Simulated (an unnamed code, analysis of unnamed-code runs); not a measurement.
**V_Si-V_C (Si site 2) axial in SiC (P6_3mc), charge −1**

Wanted: the geometry of V_Si-V_C (Si site 2) axial at charge −1 in SiC (P6_3mc), and the states that it brings. We take a cell of 96 host atoms with 1 Si and 1 C taken out.

Method: plane-wave PAW DFT, PBE; relaxation and single points of a defect supercell at fixed charge in a uniform background, in the unnamed code.

### Step 1. Set-up

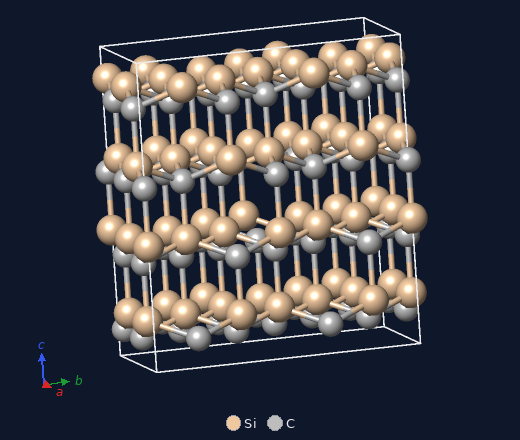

The starting structure, seen slightly off an axis (silicon light orange, carbon light grey). Some periodic images of atoms are drawn too.

The cell holds 94 atoms: 47 Si and 47 C. Its edges and angles: a = 10.718 Å, b = 10.718 Å, c = 10.129 Å, α = 90.0°, β = 90.0°, γ = 120.0°. It derives from SiC (space group P6_3mc). Nearest the centre at fractional (0.667, 0.500, 0.844): Si59 at 2.38 Å, Si83 at 2.38 Å, Si81 at 2.38 Å, C65 at 2.39 Å, C89 at 2.39 Å, C87 at 2.39 Å, C46 at 3.24 Å, C72 at 3.24 Å. The cell carries charge −1.

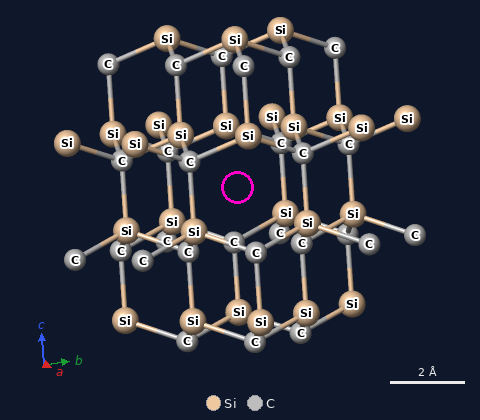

The atoms within 5 Å of the centre. A ring marks the centre wherever it is empty.

The host's dielectric constants go in as inputs: (7.02, 7.02, 7.32) for the electrons alone, (10.34, 10.34, 11.03) with the ions, from a response run on this crystal (DFPT, PBE) at that run's own cell.

The cell's shortest repeat is 10.1 Å.

The run is spin-polarised, with the moment locked to 1 μB.

### Step 2. Geometry, PBE

Random displacements of about 0.05 Å break the site symmetry at the start, so that the relaxation can reach a distorted minimum if there is one. Forces are taken at the zone centre alone. The cell holds 1 electron more than the neutral one, with a uniform background that keeps it neutral on the whole. The electron count is odd, so at least one spin is unpaired; this run locks the moment at 1 μB.

qm1_M1.relax_smeared/input.yaml reads:

```yaml
crystal:
  lattice:
    - [4.64120669, 2.67960199, 0.0]
    - [-4.64120674, 2.6796019, 0.0]
    - [0.0, 0.0, 10.12919782]
  atoms:
    - { symbol: Si, position: [0.0, 0.0, 0.49984857] }
    - { symbol: Si, position: [0.33333333, 0.66666667, 0.49984857] }
    - { symbol: Si, position: [0.66666667, 0.33333333, 0.49984857] }
    - { symbol: Si, position: [0.0, 0.66666667, 0.24990381] }
    - { symbol: Si, position: [0.33333333, 0.33333333, 0.24990381] }
    - { symbol: Si, position: [0.66666667, 0.0, 0.24990381] }
    - { symbol: Si, position: [0.0, 0.33333333, 0.74990381] }
    - { symbol: Si, position: [0.33333333, 0.0, 0.74990381] }
    - { symbol: Si, position: [0.66666667, 0.66666667, 0.74990381] }
    - { symbol: Si, position: [0.0, 0.0, 0.99984857] }
    - { symbol: Si, position: [0.33333333, 0.66666667, 0.99984857] }
    - { symbol: Si, position: [0.66666667, 0.33333333, 0.99984857] }
    - { symbol: C, position: [0.0, 0.0, 0.18730338] }
    - { symbol: C, position: [0.33333333, 0.66666667, 0.18730338] }
    - { symbol: C, position: [0.66666667, 0.33333333, 0.18730338] }
    - { symbol: C, position: [0.0, 0.0, 0.68730338] }
    - { symbol: C, position: [0.33333333, 0.66666667, 0.68730338] }
    - { symbol: C, position: [0.66666667, 0.33333333, 0.68730338] }
    - { symbol: C, position: [0.0, 0.66666667, 0.43794423] }
    - { symbol: C, position: [0.33333333, 0.33333333, 0.43794423] }
    - { symbol: C, position: [0.66666667, 0.0, 0.43794423] }
    - { symbol: C, position: [0.0, 0.33333333, 0.93794423] }
    - { symbol: C, position: [0.33333333, 0.0, 0.93794423] }
    - { symbol: C, position: [0.66666667, 0.66666667, 0.93794423] }
  supercell: [2, 2, 1]
  defects: [{ vacancy: 79 }, { vacancy: 94 }]
total_charge: -1
basis:
  ecutwfc: 420
  xc_grid: 2
hamiltonian:
  xc: pbe
kpoints:
  mp_grid: { grid: [1, 1, 1] }
magnetization:
  spin_polarized: true
  initial_magnetization: 1
  spin_locking: { lock_magnetization: hard }
scf:
  occupations: { method: fermi_dirac, width: 0.01 }
  max_iter: 60
output:
  forces: true
  charged_corrections:
    epsilon: [7.02, 7.02, 7.32]
    static_epsilon: [10.34, 10.34, 11.03]
    defect_position: [0.666667, 0.5, 0.843928]
relax:
  f_tol: 0.01
  max_steps: 80
  random_displacement: { amplitude: 0.05, seed: 6172 }
checkpoint:
  write: "../qm1_M1.relax_smeared.run"
  compress: false
  write_wavefunctions: true
  write_every: 100000
```

On the command line:

```sh
> dft run input.yaml --threads 4 --pin off --max-ram 14131MiB --backend cpu --events-out ev --progress --plain --runs-dir out
```

Numbers of over 12 decimals in the logs are rounded to 6 here.

The program printed:

```text
[... repeated set-up lines and file paths are left out, and long positions are rounded to six places ...]
Engine: dft, aarch64-unknown-linux-gnu
Pseudopotentials: kind: paw
Pseudopotential: Si, paw, valence charge 4, recommended cutoff 420 eV (normal), Si.paw
Pseudopotential: C, paw, valence charge 4, recommended cutoff 420 eV (normal), C.paw
Functional definition: PBE
  parameter kappa = 0.804
  parameter beta = 0.066725
  exchange = pbe_x(kappa = kappa, mu = beta*pi^2/3)
  correlation = pbe_c(beta = beta)
Crystal: 94 atoms, lattice volume = 1007.781 Å³
Basis set: ecut = 420 eV, 19671 PW (Γ), exchange–correlation on 144×144×144 points (8 copies of the dense FFT grid, shifted against one another)
Bands: 283, of which v1, the nominal top of the filled ones, is band 189 counted from 1 (188 counted from 0)
Symmetry: 1 space group operations
k-points: 1
Non-local potential: Si, projectors of the file, l = 0: 2, l = 1: 2, l = 2: 2
Non-local potential: C, projectors of the file, l = 0: 2, l = 1: 2, l = 2: 1
PAW form: soft (Blöchl's): semilocal exchange-correlation on the pseudo side does not see the compensation charge
PAW one-centre angular grid: Si, 110 points (default); XC on 64 Gauss nodes
PAW one-centre angular grid: C, 110 points (default); XC on 64 Gauss nodes
Initial density: superposition of atomic densities (chi_scale 0.1, normalization cell)
Starting moments: Σ|m| = 1 μB on 94 of 94 sites
Initial wavefunctions: pseudopotential atomic-orbital guess
Functional: x = pbe(κ = 0.804, μ = 0.219515), c = pbe(β = 0.066725)
SCF iter   1: F=—  HF=-41756.441038 eV  |F-HF|=—  |Δ(HF+E_count)|=         —  Δρ=7.40e-2 (↑7.40e-2 ↓7.36e-2)  dr2=2.77e2  dr2_m=1.82e-1  M=1.000 μB ∫|m|=1.015 μB  β_m=0.30  ethr=3.10e-3  ⟨swp⟩=6.0  Hψ=2570  notcnv=0  defer=70
preconditioner: auto → Resta (q_TF=auto, 2.316 Å⁻¹)  ε∞=4.3  [insulator: Δε(μ)=0.075 eV  Ē_g=12.567 eV  σ=0.010 eV  W_gap=0.95  n_scr=210 (ndim 8)  ℏωp=22.7 eV  f_vac=0.000  D(μ)=4.53/eV (n_scr^D=8)  ε∞_Penn≈4.3]
spin=Collinear: Resta preconditioning applied to the charge; magnetization (m = ρ↑ − ρ↓) channel mixes plain (no charge-response kernel on spin).
SCF iter   2: F=—  HF=-41697.606608 eV  |F-HF|=—  |Δ(HF+E_count)|=    5.88e1  Δρ=4.05e-2 (↑4.05e-2 ↓4.05e-2)  dr2=8.18e1  dr2_m=1.13e-1  M=1.000 μB ∫|m|=1.028 μB  β_m=0.47  ethr=3.10e-3  ⟨swp⟩=3.0  Hψ=1060  notcnv=0  defer=172
SCF iter   3: F=—  HF=-41675.745483 eV  |F-HF|=—  |Δ(HF+E_count)|=    2.19e1  Δρ=1.46e-2 (↑1.27e-2 ↓1.46e-2)  dr2=8.17e0  dr2_m=7.18e-2  M=1.000 μB ∫|m|=1.142 μB  β_m=0.55  ethr=3.10e-3  ⟨swp⟩=3.0  Hψ=806  notcnv=0  defer=172
SCF iter   4: F=—  HF=-41675.184535 eV  |F-HF|=—  |Δ(HF+E_count)|=   5.61e-1  Δρ=9.02e-3 (↑7.30e-3 ↓9.02e-3)  dr2=3.37e0  dr2_m=4.01e-2  M=1.000 μB ∫|m|=1.088 μB  β_m=0.55  ethr=2.17e-3  ⟨swp⟩=2.0  Hψ=819  notcnv=0  defer=172
SCF iter   5: F=—  HF=-41674.939525 eV  |F-HF|=—  |Δ(HF+E_count)|=   2.45e-1  Δρ=5.19e-3 (↑3.00e-3 ↓5.19e-3)  dr2=1.03e0  dr2_m=2.96e-2  M=1.000 μB ∫|m|=1.102 μB  β_m=0.57  ethr=8.94e-4  ⟨swp⟩=2.0  Hψ=684  notcnv=0  defer=172
SCF iter   6: F=—  HF=-41674.881331 eV  |F-HF|=—  |Δ(HF+E_count)|=   5.82e-2  Δρ=2.68e-3 (↑1.50e-3 ↓2.68e-3)  dr2=2.73e-1  dr2_m=1.45e-2  M=1.000 μB ∫|m|=1.118 μB  β_m=0.74  ethr=2.74e-4  ⟨swp⟩=2.0  Hψ=658  notcnv=0  defer=172
SCF iter   7: F=—  HF=-41674.877146 eV  |F-HF|=—  |Δ(HF+E_count)|=   4.18e-3  Δρ=1.71e-3 (↑7.07e-4 ↓1.71e-3)  dr2=8.64e-2  dr2_m=6.73e-3  M=1.000 μB ∫|m|=1.180 μB  β_m=0.68  ethr=7.24e-5  ⟨swp⟩=2.0  Hψ=569  notcnv=0  defer=172
SCF iter   8: F=—  HF=-41674.880642 eV  |F-HF|=—  |Δ(HF+E_count)|=   3.50e-3  Δρ=1.19e-3 (↑3.25e-4 ↓1.19e-3)  dr2=3.60e-2  dr2_m=3.44e-3  M=1.000 μB ∫|m|=1.205 μB  β_m=0.62  ethr=2.29e-5  ⟨swp⟩=2.0  Hψ=699  notcnv=0  defer=172
SCF iter   9: F=—  HF=-41674.881762 eV  |F-HF|=—  |Δ(HF+E_count)|=   1.12e-3  Δρ=4.83e-4 (↑2.50e-4 ↓4.83e-4)  dr2=3.94e-3  dr2_m=9.58e-4  M=1.000 μB ∫|m|=1.265 μB  β_m=0.81  ethr=9.56e-6  ⟨swp⟩=2.5  Hψ=558  notcnv=0  defer=172
SCF iter  10: F=—  HF=-41674.883660 eV  |F-HF|=—  |Δ(HF+E_count)|=   1.90e-3  Δρ=2.39e-4 (↑9.80e-5 ↓2.39e-4)  dr2=8.78e-4  dr2_m=2.41e-4  M=1.000 μB ∫|m|=1.346 μB  β_m=0.90  ethr=1.05e-6  ⟨swp⟩=3.0  Hψ=697  notcnv=0  defer=172
SCF iter  11: F=—  HF=-41674.885222 eV  |F-HF|=—  |Δ(HF+E_count)|=   1.56e-3  Δρ=1.55e-4 (↑4.98e-5 ↓1.55e-4)  dr2=4.76e-4  dr2_m=7.89e-5  M=1.000 μB ∫|m|=1.401 μB  β_m=0.95  ethr=2.33e-7  ⟨swp⟩=3.0  Hψ=976  notcnv=0  defer=172
SCF iter  12: F=—  HF=-41674.885319 eV  |F-HF|=—  |Δ(HF+E_count)|=   9.77e-5  Δρ=5.82e-5 (↑2.19e-5 ↓5.82e-5)  dr2=8.99e-5  dr2_m=8.65e-6  M=1.000 μB ∫|m|=1.427 μB  β_m=0.96  ethr=1.26e-7  ⟨swp⟩=3.0  Hψ=735  notcnv=0  defer=172
SCF iter  13: F=—  HF=-41674.885324 eV  |F-HF|=—  |Δ(HF+E_count)|=   4.53e-6  Δρ=3.57e-5 (↑1.57e-5 ↓3.57e-5)  dr2=3.78e-5  dr2_m=2.32e-6  M=1.000 μB ∫|m|=1.434 μB  β_m=0.86  ethr=2.38e-8  ⟨swp⟩=2.5  Hψ=740  notcnv=0  defer=172
SCF iter  14: F=—  HF=-41674.885322 eV  |F-HF|=—  |Δ(HF+E_count)|=   1.44e-6  Δρ=1.81e-5 (↑4.90e-6 ↓1.81e-5)  dr2=8.08e-6  dr2_m=7.39e-7  M=1.000 μB ∫|m|=1.434 μB  β_m=0.91  ethr=1.00e-8  ⟨swp⟩=2.0  Hψ=682  notcnv=0  defer=172
SCF iter  15: F=—  HF=-41674.885322 eV  |F-HF|=—  |Δ(HF+E_count)|=   1.09e-7  Δρ=1.19e-5 (↑2.09e-6 ↓1.19e-5)  dr2=4.05e-6  dr2_m=3.21e-7  M=1.000 μB ∫|m|=1.435 μB  β_m=0.75  ethr=6.63e-10  ⟨swp⟩=4.0  Hψ=1274  notcnv=0
SCF iter  16: F=—  HF=-41674.885322 eV  |F-HF|=—  |Δ(HF+E_count)|=   1.33e-7  Δρ=4.13e-6 (↑2.11e-6 ↓4.13e-6)  dr2=7.18e-7  dr2_m=3.48e-8  M=1.000 μB ∫|m|=1.434 μB  β_m=0.66  ethr=6.63e-10  ⟨swp⟩=3.5  Hψ=1245  notcnv=0
SCF iter  17: F=-41674.885322 eV  HF=-41674.885322 eV  |F-HF|=5.70e-8  |Δ(HF+E_count)|=   2.39e-8  Δρ=2.10e-6 (↑4.76e-7 ↓2.10e-6)  dr2=9.02e-8  dr2_m=1.35e-8  M=1.000 μB ∫|m|=1.435 μB  ethr=1.91e-10  ⟨swp⟩=3.0  Hψ=1096  notcnv=0
SCF 1 converged in 17 iterations: F = -41674.885322 eV  dr2 = 9.02e-8
  greatest PAW one-centre occupation: 0.672 electrons in one spin orbital (limit 2), on the C atom at site 64 (counted from 0), in its partial waves of l = 0
relax step   1: F+E_penalty+E_count = -41674.88532216 eV  Δ(F+E_penalty+E_count) = +0.000e0 eV  max|allowed force component| = 2.785e0 eV/Å  Δτ_max = 0.0000 Å  (17 SCF iters, dr2 threshold 2.50e-6 eV, accepted)
[... the SCF cycles and remarks between the steps are left out from here to the last step ...]
relax step   2: F+E_penalty+E_count = -41677.28393074 eV  Δ(F+E_penalty+E_count) = -2.399e0 eV  max|allowed force component| = 1.386e0 eV/Å  Δτ_max = 0.0771 Å  (10 SCF iters, dr2 threshold 1.00e-4 eV, accepted)
[...]
SCF iter   1: F=—  HF=-41678.238295 eV  |F-HF|=—  |Δ(HF+E_count)|=         —  Δρ=6.29e-5 (↑5.39e-5 ↓6.29e-5)  dr2=1.73e-4  dr2_m=3.04e-6  M=1.000 μB ∫|m|=1.169 μB  β_m=0.30  ethr=5.61e-7  ⟨swp⟩=4.0  Hψ=1304  notcnv=0  defer=172
SCF iter   2: F=—  HF=-41678.238270 eV  |F-HF|=—  |Δ(HF+E_count)|=   2.49e-5  Δρ=3.66e-5 (↑3.66e-5 ↓3.59e-5)  dr2=5.71e-5  dr2_m=3.35e-7  M=1.000 μB ∫|m|=1.169 μB  β_m=0.46  ethr=4.58e-8  ⟨swp⟩=2.0  Hψ=655  notcnv=0  defer=172
SCF iter   3: F=—  HF=-41678.239189 eV  |F-HF|=—  |Δ(HF+E_count)|=   9.19e-4  Δρ=4.63e-5 (↑1.50e-5 ↓4.63e-5)  dr2=6.07e-5  dr2_m=3.93e-6  M=1.000 μB ∫|m|=1.169 μB  β_m=0.39  ethr=1.51e-8  ⟨swp⟩=2.0  Hψ=681  notcnv=0  defer=172
SCF iter   4: F=—  HF=-41678.239184 eV  |F-HF|=—  |Δ(HF+E_count)|=   4.37e-6  Δρ=7.31e-6 (↑7.31e-6 ↓6.98e-6)  dr2=1.82e-6  dr2_m=2.97e-8  M=1.000 μB ∫|m|=1.169 μB  β_m=0.45  ethr=1.51e-8  ⟨swp⟩=2.0  Hψ=546  notcnv=0  defer=172
SCF iter   5: F=—  HF=-41678.239184 eV  |F-HF|=—  |Δ(HF+E_count)|=   3.00e-8  Δρ=4.31e-6 (↑2.85e-6 ↓4.31e-6)  dr2=4.42e-7  dr2_m=4.61e-8  M=1.000 μB ∫|m|=1.169 μB  β_m=0.60  ethr=4.82e-10  ⟨swp⟩=2.0  Hψ=736  notcnv=0  defer=172
iter 6 did not close the SCF: its close was put off for a magnetic moment that had not settled (scf_convergence_deferred on its scf_iter line)
SCF iter   6: F=-41678.239184 eV  HF=-41678.239184 eV  |F-HF|=4.29e-8  |Δ(HF+E_count)|=   3.69e-8  Δρ=2.08e-6 (↑9.71e-7 ↓2.08e-6)  dr2=8.88e-8  dr2_m=1.35e-8  M=1.000 μB ∫|m|=1.169 μB  β_m=0.68  ethr=2.65e-11  ⟨swp⟩=2.0  Hψ=1607  notcnv=0
iter 7 did not close the SCF: its close was put off for a magnetic moment that had not settled (scf_convergence_deferred on its scf_iter line)
SCF iter   7: F=-41678.239184 eV  HF=-41678.239184 eV  |F-HF|=1.71e-8  |Δ(HF+E_count)|=   8.85e-9  Δρ=1.13e-6 (↑2.90e-7 ↓1.13e-6)  dr2=2.64e-8  dr2_m=3.84e-9  M=1.000 μB ∫|m|=1.169 μB  β_m=0.81  ethr=2.35e-11  ⟨swp⟩=1.5  Hψ=1428  notcnv=0
iter 8 did not close the SCF: its close was put off for a magnetic moment that had not settled (scf_convergence_deferred on its scf_iter line)
SCF iter   8: F=-41678.239184 eV  HF=-41678.239184 eV  |F-HF|=4.81e-9  |Δ(HF+E_count)|=   1.16e-9  Δρ=5.42e-7 (↑1.16e-7 ↓5.42e-7)  dr2=6.72e-9  dr2_m=8.20e-10  M=1.000 μB ∫|m|=1.169 μB  β_m=0.91  ethr=7.00e-12  ⟨swp⟩=1.0  Hψ=1114  notcnv=0
SCF iter   9: F=-41678.239184 eV  HF=-41678.239184 eV  |F-HF|=5.24e-10  |Δ(HF+E_count)|=  7.28e-12  Δρ=1.73e-7 (↑4.12e-8 ↓1.73e-7)  dr2=7.07e-10  dr2_m=7.78e-11  M=1.000 μB ∫|m|=1.169 μB  ethr=1.78e-12  ⟨swp⟩=1.0  Hψ=1120  notcnv=0
SCF 6 converged in 9 iterations: F = -41678.239184 eV  dr2 = 7.07e-10
relax step   6: F+E_penalty+E_count = -41678.23918431 eV  Δ(F+E_penalty+E_count) = -1.399e-4 eV  max|allowed force component| = 7.770e-3 eV/Å  Δτ_max = 0.0035 Å  (9 SCF iters, accepted)
NSCF: frozen V_eff on 1 k-points
the band table was solved once a step of the walk had ended and its energy, with any forces and stress, was formed, with the checks that follow a solve (2812 applications of the Hamiltonian). They found nothing against the state; [...]
SCF converged after 9 iterations
Stability checked in part: among states of this total moment the steps that led to this state did not find it unstable. No probe was made; neither looks for a lower state of another moment (fixed_total_moment; see scf.lower_state_search)
Magnetization: 1.0000 μB (189.0000 up, 188.0000 down)
Absolute magnetization: 1.1713 μB (∫|ρ↑−ρ↓|, with the PAW one-centre terms)
Spin contamination: 0.0088 ħ² per cell (⟨S²⟩ above its minimum at these occupations)
Per-site moments (μB) at R_I (Å): [(-4.4920805938806953e-5, 0.781221), (-0.000103993, 0.780604), (4.7664661657767594e-5, 0.779181), [... 91 left out ...]
Free energy (F): -41678.239184 eV
Harris-Foulkes:  -41678.239184 eV  (|F-HF|=5.24e-10)
Internal energy: -41678.238744 eV  (E = F + TS)
E sigma→0 (E₀):  -41678.238964 eV
Entropy (-TS):   -0.000440 eV (-0.005 meV/atom)
Fermi energy:    10.371103 (↑ 10.588167, ↓ 10.371103) eV
--- Per-component energies (eV) ---
  E_band       = 1201.213884
  E_kinetic    = 6344.574663
  E_local      = -5417.172763  (includes V_loc(G=0)·N_el)
  E_nonlocal   = 2431.557963
  E_hartree    = 1699.963611
  E_xc         = -4949.578376
  E_vxc        = -5128.189763  (∫ρ·V_xc dr)
  E_paw        = -28764.874474  (= ΣΔE_a)
  E_vpaw       = -429.483992  (= ΣTr[D̂ρ^β])
  E_aug_tail   = 0.000574  (compensation charges beyond the density's cutoff)
  E_ewald      = -13022.709941
  E_smearing   = -0.000440  (= −TS)
  E_closure    = -0.000000  (closes the sum)
  E_deformation_potential = -17.440369  (in the stress; not in F)
  Σ components = -41678.239184   (vs F -41678.239184, Δ=0.00e0)
--- Forces (eV/Å), atoms counted from 1 ---
  atom   1  Si     0.00160039    -0.00110888     0.00079780
  atom   2  Si    -0.00116848     0.00000664     0.00003240
  [... 43 atoms left out ...]
  atom  46  C      0.00332489     0.00361651    -0.00079511
  [... 12 atoms left out ...]
  atom  59  Si     0.00624974    -0.00324641     0.00157370
  [... 5 atoms left out ...]
  atom  65  C     -0.00103117    -0.00028275     0.00122924
  [... 4 atoms left out ...]
  atom  70  C     -0.00252824     0.00443935    -0.00083410
  [... 1 atom left out ...]
  atom  72  C     -0.00321742    -0.00011497     0.00046645
  [... 8 atoms left out ...]
  atom  81  Si     0.00060409     0.00141809     0.00102318
  [... 1 atom left out ...]
  atom  83  Si     0.00023365    -0.00776989    -0.00231910
  [... 3 atoms left out ...]
  atom  87  C     -0.00007782     0.00011531     0.00124207
  [... 1 atom left out ...]
  atom  89  C      0.00053724    -0.00108944     0.00051389
  [... 4 atoms left out ...]
  atom  94  C     -0.00250146     0.00463193    -0.00097408
  max |Σ_I F_I| component: 1.30e-5 eV/Å
--- Charged-cell corrections in eV (Makov–Payne, q = -1.000 e, ε = [10.340, 10.340, 11.030]) ---
  F (periodic)     = -41678.239184  (uncorrected; the corrections below are reported, never added to it)
  E_corr1          = +0.194434  (monopole, q²α_M/2ε̄L, of the cell on which ε is isotropic)
  F Makov-Payne    = -41678.044751  (F + E_corr1; no measured alignment; for a localised charge, not one spread in a band: unchecked)
  no potential alignment in this run, which stands beside a crystal: run the host's input off dft write-host-input, and read the two finished runs by dft place-levels (neither reads a slab, a wire or a sheet, whose cell leaves a vacuum)
--- Band table (eV) ---
  k-point 0 ↑: bands = ["-6.2917", "-5.1112", "-5.1082", "-4.9773", [... 275 left out ...] "16.9681", "16.9748", "17.0786", "17.0840"]
  k-point 0 ↓: bands = ["-6.2855", "-5.1057", "-5.0966", "-4.9742", [... 275 left out ...] "16.9704", "16.9796", "17.0849", "17.0871"]
--- Relaxed structure (6 steps of the walk, 6 accepted, 0 SCFs on fresh bases) ---
  F+E_penalty+E_count = -41678.23918431 eV   max|allowed force component| = 7.770e-3 eV/Å
  atoms:
    - { symbol: Si, position: [-0.000747, -0.000866, 0.500883] }
    - { symbol: Si, position: [0.166945, 0.333964, 0.500918] }
    [... 43 atoms left out ...]
    - { symbol: C, position: [-0.000838, 0.665291, 0.937605] }
    [... 12 atoms left out ...]
    - { symbol: Si, position: [0.666387, 0.335998, 1.002130] }
    [... 5 atoms left out ...]
    - { symbol: C, position: [0.666443, 0.320487, 0.682206] }
    [... 4 atoms left out ...]
    - { symbol: C, position: [0.500133, 0.170569, 0.937763] }
    [... 1 atom left out ...]
    - { symbol: C, position: [0.832603, 0.336762, 0.937761] }
    [... 8 atoms left out ...]
    - { symbol: Si, position: [0.498774, 0.498562, 1.000103] }
    [... 1 atom left out ...]
    - { symbol: Si, position: [0.833988, 0.666165, 1.000238] }
    [... 3 atoms left out ...]
    - { symbol: C, position: [0.489653, 0.497697, 0.686165] }
    [... 1 atom left out ...]
    - { symbol: C, position: [0.843193, 0.674446, 0.686018] }
    [... 4 atoms left out ...]
    - { symbol: C, position: [0.830542, 0.830348, 0.937567] }
```

It took 1.8 min on 4 threads of Arm Neoverse V2, shared host; peak memory 1.9 GiB; 6.8 min of CPU time.

(Part 1 of 2 ends here.)

[Logs are printed without paths, hosts, clocks, repeated set-up lines and the standing remarks that a program may print on its own settings, such as how far it seeks lower states.]

[Hosts, paths, dates, database ids (printed as entryN), source tags and the programs' standing remarks are cut or masked in the printed files.]

[A defect's name tells the site on which it was built; relaxed atoms can leave that site.]

[For some hosts the program warned that the k-mesh of the response run may be too coarse for force constants and the static dielectric constant; such warnings are not shown here.]
